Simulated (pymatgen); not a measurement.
# X-ray and neutron powder patterns of K₂S

K₂S in the cubic space group Fm3̄m, a = 7.391 Å. Both patterns were computed from this one structure by kinematic theory, for X-rays of 0.7887 Å and neutrons of 2.41 Å (nuclear scattering alone). The axis d doesn’t depend on the wavelength, so lines of the same planes stand at the same place.

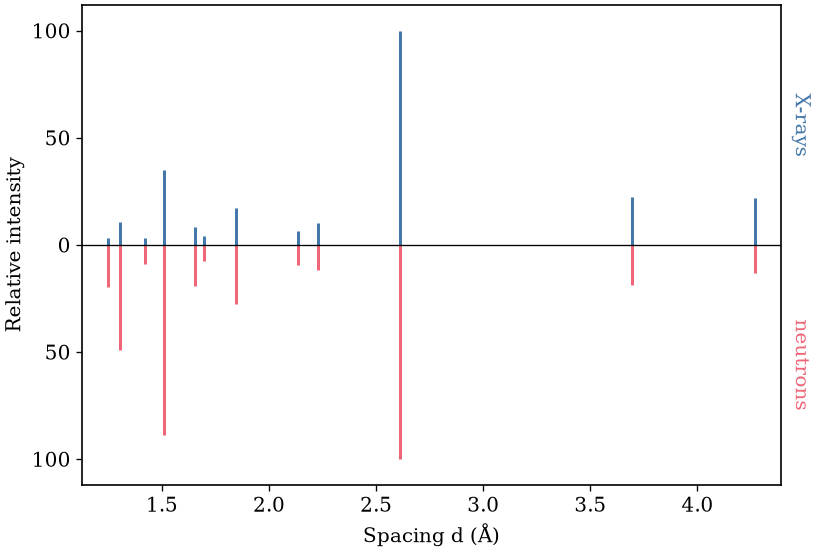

(220), at d = 2.613 Å, is the strongest line with both in the range shown. (422) goes from 35 % with X-rays to 88 % with neutrons. X-rays scatter from electrons, so K with 19 of them outweighs S with 16, and the atoms' scattering falls off towards small d. Neutrons scatter from nuclei, without such a fall-off, and with scattering lengths that have nothing to do with the number of electrons: 3.7 fm for K and 2.8 fm for S. The X-ray pattern was computed with the atoms at rest, the neutron pattern with B factors of 0.7 to 0.8 Å². Both patterns are scaled to their strongest line in the range shown; lines under about 0.5 % are missing.

What the underlying runs cost (pymatgen, K2S), all on 1 thread of Arm Neoverse N1, shared host:

| run | wall time |
| --- | --- |
| X-ray powder pattern | 3.1 s |
| neutron powder pattern | 3.1 s |
